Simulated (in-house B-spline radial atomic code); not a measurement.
**Am¹⁶⁺: excited configurations**

Wanted: excitation energies of Am¹⁶⁺ as differences of total energies (ΔSCF).

Method: Dirac-Hartree-Fock, average of configuration, Fermi nucleus, basis-set limit. Code: in-house B-spline radial atomic code version 1.

## 1. Starting point

* element: americium (Z = 95)
* charge: +16
* electrons: 79
* configuration: [Xe] 4f14 5d10 6s1
* Hamiltonian: Dirac-Coulomb
* nucleus: Fermi, rms radius 5.905 fm

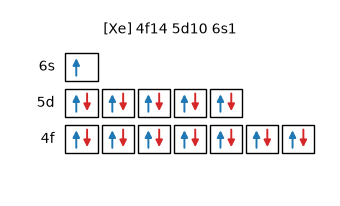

The shells outside the core, filled by Hund's rule for the drawing.

The boxes draw the filling by Hund's rule, which heavy ions in jj coupling don't follow; these runs average over all states of the configuration.

Settings of the run:

```ini
Z = 95
electrons = 79.0
configuration = [Xe] 4f14 5d10 6s1
hamiltonian = dirac
method = hf
spin_polarised = False
nucleus = fermi
rms_radius = 5.9048
mass_number = 243
atomic_mass = 243.061379889
speed_of_light = 137.035999084
```

The reference is known from an earlier run: -30411.450915 hartree in all. Up to eight levels, counted from the top:

| orbital | occupation | energy (eV) | <r> (bohr) |
| --- | --- | --- | --- |
| 4f5/2 | 6 | -784.63 | 0.3293 |
| 4f7/2 | 8 | -770.85 | 0.3345 |
| 5s1/2 | 2 | -677.85 | 0.6236 |
| 5p1/2 | 2 | -603.08 | 0.6433 |
| 5p3/2 | 4 | -530.62 | 0.7103 |
| 5d3/2 | 4 | -414.75 | 0.7656 |
| 5d5/2 | 6 | -403.10 | 0.7874 |
| 6s1/2 | 1 | -304.99 | 1.176 |

## 2. Run with [Kr] 4d9 4f14 5s2 5p6 5d10 6s1 7f1

Changes to the settings of step 1:

```diff
@@ -2,3 +2,3 @@
 electrons = 79.0
-configuration = [Xe] 4f14 5d10 6s1
+configuration = [Kr] 4d9 4f14 5s2 5p6 5d10 6s1 7f1
 hamiltonian = dirac
```

Main fields of the result record, rounded:

```text
{
  "status": "converged",
  "iterations": 9,
  "energy [hartree]": {"total": -30372.5743074, "kinetic": 37808.0190681, "nuclear": -77980.3481674, "coulomb": 10277.5000289, "exact_exchange": -477.745236948},
  "breit [hartree]": {"gaunt": 47.19769, "retardation": -4.956021, "frequency_dependence": -1.175684},
  "qed [hartree]": {"self_energy": 39.00623, "uehling": -10.21766, "wichmann_kroll": 0.564065},
  "total_with_corrections [hartree]": -30302.1171791,
  "orbitals [hartree, bohr; first row names the columns]": [
    ["name", "occ", "eps", "<r>"],
    ["1s1/2", 2.0, -4640.2427, 0.013016],
    ["2s1/2", 2.0, -895.16384, 0.05377],
    ["2p1/2", 2.0, -863.70613, 0.043392],
    ["2p3/2", 4.0, -698.35059, 0.053999],
    ["3s1/2", 2.0, -241.14558, 0.14002],
    ["3p1/2", 2.0, -226.83334, 0.13141],
    ["3p3/2", 4.0, -188.00272, 0.15033],
    ["3d3/2", 4.0, -165.63331, 0.1297],
    ["3d5/2", 6.0, -157.95467, 0.13526],
    ["4s1/2", 2.0, -73.449094, 0.30259],
    ["4p1/2", 2.0, -66.851198, 0.30041],
    ["4p3/2", 4.0, -56.346786, 0.33576],
    ["4d3/2", 3.6, -46.007175, 0.33248],
    ["4d5/2", 5.4, -44.077109, 0.34311],
    ["4f5/2", 6.0, -30.301868, 0.32639],
    ["4f7/2", 8.0, -29.788625, 0.33138],
    ["5s1/2", 2.0, -25.896802, 0.61732],
    ["5p1/2", 2.0, -23.121092, 0.63571],
    ["5p3/2", 4.0, -20.371552, 0.70083],
    ["5d3/2", 4.0, -16.051138, 0.74976],
    ["5d5/2", 6.0, -15.60178, 0.77064],
    ["6s1/2", 1.0, -11.704237, 1.1525],
    ["7f5/2", 0.42857, -4.1804762, 2.7321],
    ["7f7/2", 0.57143, -4.1623296, 2.7453]
  ],
  "sum_r [bohr^k]": {"-1": 821.0396, "1": 29.94346, "2": 24.70304},
  "energy_minus_base [hartree]": 38.876608,
  "energy_minus_base_with_corrections [hartree]": 38.8352021
}
```

Run time: 1.5 s. Hardware: 1 thread, shared host.

energy_minus_base is the energy less that of the reference run.

## 3. Run with [Xe] 4f14 5d10 8g1

Changes to the settings of step 2:

```diff
@@ -2,3 +2,3 @@
 electrons = 79.0
-configuration = [Kr] 4d9 4f14 5s2 5p6 5d10 6s1 7f1
+configuration = [Xe] 4f14 5d10 8g1
 hamiltonian = dirac
```

Result record:

```text
{
  "status": "converged",
  "iterations": 9,
  "energy [hartree]": {"total": -30402.6972723, "kinetic": 37833.8328338, "nuclear": -78104.1318013, "coulomb": 10350.4519608, "exact_exchange": -482.850265733},
  "breit [hartree]": {"gaunt": 47.24063, "retardation": -4.962256, "frequency_dependence": -1.175393},
  "qed [hartree]": {"self_energy": 38.98591, "uehling": -10.21218, "wichmann_kroll": 0.5637759},
  "total_with_corrections [hartree]": -30332.2183085,
  "orbitals [hartree, bohr; first row names the columns]": [
    ["name", "occ", "eps", "<r>"],
    ["1s1/2", 2.0, -4638.8554, 0.013016],
    ["2s1/2", 2.0, -893.77142, 0.053774],
    ["2p1/2", 2.0, -862.31081, 0.043395],
    ["2p3/2", 4.0, -696.96794, 0.054004],
    ["3s1/2", 2.0, -239.92573, 0.14007],
    ["3p1/2", 2.0, -225.60557, 0.13145],
    ["3p3/2", 4.0, -186.80408, 0.1504],
    ["3d3/2", 4.0, -164.41116, 0.12963],
    ["3d5/2", 6.0, -156.74127, 0.13519],
    ["4s1/2", 2.0, -72.542621, 0.30334],
    ["4p1/2", 2.0, -65.981216, 0.30121],
    ["4p3/2", 4.0, -55.543008, 0.33685],
    ["4d3/2", 4.0, -45.113476, 0.33221],
    ["4d5/2", 6.0, -43.199617, 0.34285],
    ["5s1/2", 2.0, -25.451378, 0.62328],
    ["5p1/2", 2.0, -22.716948, 0.64226],
    ["5p3/2", 4.0, -20.043064, 0.70824],
    ["4f5/2", 6.0, -29.429895, 0.32917],
    ["4f7/2", 8.0, -28.923169, 0.33431],
    ["5d3/2", 4.0, -15.778238, 0.76243],
    ["5d5/2", 6.0, -15.345739, 0.78386],
    ["8g7/2", 0.44444, -2.4455449, 4.5748],
    ["8g9/2", 0.55556, -2.4444932, 4.5779]
  ],
  "sum_r [bohr^k]": {"-1": 822.3425, "1": 31.19608, "2": 39.1667},
  "energy_minus_base [hartree]": 8.75364302,
  "energy_minus_base_with_corrections [hartree]": 8.73407264
}
```

Run time: 1.6 s. Hardware: 1 thread, shared host.

## 4. [Xe] 4f14 5d10 10g1

Changes to the settings of step 3:

```diff
@@ -2,3 +2,3 @@
 electrons = 79.0
-configuration = [Xe] 4f14 5d10 8g1
+configuration = [Xe] 4f14 5d10 10g1
 hamiltonian = dirac
```

Result record:

```text
{
  "status": "converged",
  "iterations": 9,
  "energy [hartree]": {"total": -30401.7966442, "kinetic": 37832.9543398, "nuclear": -78093.6155067, "coulomb": 10341.7003487, "exact_exchange": -482.835825895},
  "breit [hartree]": {"gaunt": 47.24092, "retardation": -4.962292, "frequency_dependence": -1.1754},
  "qed [hartree]": {"self_energy": 38.98595, "uehling": -10.21219, "wichmann_kroll": 0.5637762},
  "total_with_corrections [hartree]": -30331.3174027,
  "orbitals [hartree, bohr; first row names the columns]": [
    ["name", "occ", "eps", "<r>"],
    ["1s1/2", 2.0, -4638.9663, 0.013016],
    ["2s1/2", 2.0, -893.88277, 0.053774],
    ["2p1/2", 2.0, -862.42203, 0.043395],
    ["2p3/2", 4.0, -697.07931, 0.054004],
    ["3s1/2", 2.0, -240.03821, 0.14007],
    ["3p1/2", 2.0, -225.71794, 0.13145],
    ["3p3/2", 4.0, -186.91667, 0.1504],
    ["3d3/2", 4.0, -164.52351, 0.12964],
    ["3d5/2", 6.0, -156.85369, 0.13519],
    ["4s1/2", 2.0, -72.656439, 0.30334],
    ["4p1/2", 2.0, -66.094981, 0.30121],
    ["4p3/2", 4.0, -55.656812, 0.33685],
    ["4d3/2", 4.0, -45.227156, 0.33221],
    ["4d5/2", 6.0, -43.313301, 0.34285],
    ["5s1/2", 2.0, -25.562852, 0.62319],
    ["5p1/2", 2.0, -22.827963, 0.64216],
    ["5p3/2", 4.0, -20.15282, 0.70808],
    ["4f5/2", 6.0, -29.543296, 0.32916],
    ["4f7/2", 8.0, -29.036575, 0.3343],
    ["5d3/2", 4.0, -15.886689, 0.76217],
    ["5d5/2", 6.0, -15.4538, 0.78357],
    ["10g7/2", 0.44444, -1.5445303, 7.6305],
    ["10g9/2", 0.55556, -1.5439222, 7.6343]
  ],
  "sum_r [bohr^k]": {"-1": 822.2318, "1": 34.24819, "2": 81.14615},
  "energy_minus_base [hartree]": 9.65427119,
  "energy_minus_base_with_corrections [hartree]": 9.63497853
}
```

Wall time 4.5 s (1 thread, shared host).

## 5. Configuration [Xe] 4f13 5d10 6s1 8s1

Changes to the settings of step 4:

```diff
@@ -2,3 +2,3 @@
 electrons = 79.0
-configuration = [Xe] 4f14 5d10 10g1
+configuration = [Xe] 4f13 5d10 6s1 8s1
 hamiltonian = dirac
```

Result record:

```text
{
  "status": "converged",
  "iterations": 12,
  "energy [hartree]": {"total": -30387.8099667, "kinetic": 37826.2571686, "nuclear": -78012.8877724, "coulomb": 10277.6339969, "exact_exchange": -478.813359746},
  "breit [hartree]": {"gaunt": 47.26039, "retardation": -4.965836, "frequency_dependence": -1.175971},
  "qed [hartree]": {"self_energy": 39.01027, "uehling": -10.21807, "wichmann_kroll": 0.5640854},
  "total_with_corrections [hartree]": -30317.2965929,
  "orbitals [hartree, bohr; first row names the columns]": [
    ["name", "occ", "eps", "<r>"],
    ["1s1/2", 2.0, -4639.9054, 0.013016],
    ["2s1/2", 2.0, -894.9382, 0.053776],
    ["2p1/2", 2.0, -863.44726, 0.043398],
    ["2p3/2", 4.0, -698.13095, 0.054008],
    ["3s1/2", 2.0, -241.19005, 0.14005],
    ["3p1/2", 2.0, -226.85582, 0.13144],
    ["3p3/2", 4.0, -188.04975, 0.15037],
    ["3d3/2", 4.0, -165.64742, 0.12961],
    ["3d5/2", 6.0, -157.97966, 0.13515],
    ["4s1/2", 2.0, -73.559385, 0.30252],
    ["4p1/2", 2.0, -66.981435, 0.30034],
    ["4p3/2", 4.0, -56.464239, 0.33562],
    ["4d3/2", 4.0, -46.018742, 0.33058],
    ["4d5/2", 6.0, -44.084204, 0.34106],
    ["5s1/2", 2.0, -25.925635, 0.61711],
    ["5p1/2", 2.0, -23.14648, 0.63551],
    ["5p3/2", 4.0, -20.395659, 0.70066],
    ["4f5/2", 5.5714, -30.414093, 0.32603],
    ["4f7/2", 7.4286, -29.899123, 0.33102],
    ["5d3/2", 4.0, -16.073416, 0.75127],
    ["5d5/2", 6.0, -15.623772, 0.77229],
    ["6s1/2", 1.0, -11.597497, 1.1479],
    ["8s1/2", 1.0, -4.688263, 2.8324]
  ],
  "sum_r [bohr^k]": {"-1": 821.3822, "1": 30.0296, "2": 25.12756},
  "energy_minus_base [hartree]": 23.6409487,
  "energy_minus_base_with_corrections [hartree]": 23.6557883
}
```

It took 1.6 s on 1 thread, shared host.

## 6. Configuration [Kr] 4d9 4f14 5s2 5p6 5d10 6s1 6d1

Changes to the settings of step 5:

```diff
@@ -2,3 +2,3 @@
 electrons = 79.0
-configuration = [Xe] 4f13 5d10 6s1 8s1
+configuration = [Kr] 4d9 4f14 5s2 5p6 5d10 6s1 6d1
 hamiltonian = dirac
```

Result record:

```text
{
  "status": "converged",
  "iterations": 9,
  "energy [hartree]": {"total": -30376.3611593, "kinetic": 37811.826969, "nuclear": -78010.811645, "coulomb": 10300.5134826, "exact_exchange": -477.889966005},
  "breit [hartree]": {"gaunt": 47.20142, "retardation": -4.956668, "frequency_dependence": -1.175677},
  "qed [hartree]": {"self_energy": 39.00586, "uehling": -10.21753, "wichmann_kroll": 0.5640583},
  "total_with_corrections [hartree]": -30305.9011926,
  "orbitals [hartree, bohr; first row names the columns]": [
    ["name", "occ", "eps", "<r>"],
    ["1s1/2", 2.0, -4639.92, 0.013016],
    ["2s1/2", 2.0, -894.84519, 0.05377],
    ["2p1/2", 2.0, -863.38613, 0.043393],
    ["2p3/2", 4.0, -698.03236, 0.053999],
    ["3s1/2", 2.0, -240.84108, 0.14003],
    ["3p1/2", 2.0, -226.5278, 0.13141],
    ["3p3/2", 4.0, -187.69901, 0.15034],
    ["3d3/2", 4.0, -165.32753, 0.1297],
    ["3d5/2", 6.0, -157.64957, 0.13526],
    ["4s1/2", 2.0, -73.153668, 0.30261],
    ["4p1/2", 2.0, -66.556059, 0.30042],
    ["4p3/2", 4.0, -56.052792, 0.33579],
    ["4d3/2", 3.6, -45.714086, 0.3325],
    ["4d5/2", 5.4, -43.784464, 0.34314],
    ["4f5/2", 6.0, -30.007151, 0.32646],
    ["4f7/2", 8.0, -29.49409, 0.33146],
    ["5s1/2", 2.0, -25.620051, 0.61755],
    ["5p1/2", 2.0, -22.846287, 0.63597],
    ["5p3/2", 4.0, -20.100057, 0.70127],
    ["5d3/2", 4.0, -15.784293, 0.75069],
    ["5d5/2", 6.0, -15.336329, 0.77171],
    ["6s1/2", 1.0, -11.483483, 1.1584],
    ["6d3/2", 0.4, -8.0430794, 1.4728],
    ["6d5/2", 0.6, -7.9039414, 1.5005]
  ],
  "sum_r [bohr^k]": {"-1": 821.3603, "1": 28.71347, "2": 18.77091},
  "energy_minus_base [hartree]": 35.0897561,
  "energy_minus_base_with_corrections [hartree]": 35.0511885
}
```

Wall time 1.4 s (1 thread, shared host).

## 7. All configurations in order

| net move | configuration | energy above the reference (eV) | with Breit, QED, recoil (eV) | largest <r> (bohr) |
| --- | --- | --- | --- | --- |
| 6s → 8g | [Xe] 4f14 5d10 8g1 | 238.20 | 237.67 | 4.58 |
| 6s → 10g | [Xe] 4f14 5d10 10g1 | 262.71 | 262.18 | 7.63 |
| 4f → 8s | [Xe] 4f13 5d10 6s1 8s1 | 643.30 | 643.71 | 2.83 |
| 4d → 6d | [Kr] 4d9 4f14 5s2 5p6 5d10 6s1 6d1 | 954.84 | 953.79 | 1.50 |
| 4d → 7f | [Kr] 4d9 4f14 5s2 5p6 5d10 6s1 7f1 | 1057.89 | 1056.76 | 2.75 |

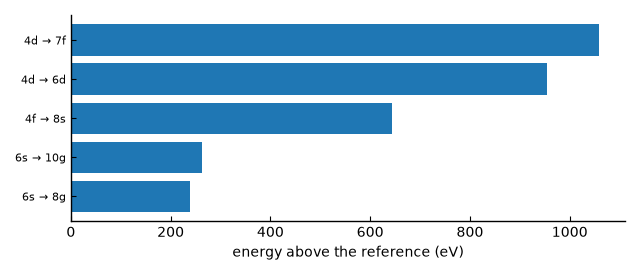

Energy of each configuration above the reference.

Quantum defects of the promoted electron, δ = n − ζ/√(−2ε) with ζ = 17 and ε its orbital energy in hartree:

| promotion | δ |
| --- | --- |
| 6s → 8g | 0.312 |
| 6s → 10g | 0.327 |
| 4f → 8s | 2.448 |
| 4d → 7f | 1.113 |

**Reading.** The lowest of them is 6s → 8g at 238.20 eV and the highest 4d → 7f at 1057.89 eV. Koopmans' estimate of the ionisation threshold is 304.99 eV; 3 configurations exceed it by over 2 % and could autoionise. Of those tabulated, the defect is largest for 8s (2.45) and least for 8g (0.31). Two partly filled shells share a symmetry and can mix in the average, which may lower the energy, for: 4f → 8s; 4d → 6d. These are averages over configurations, without correlation, not spectroscopic levels.
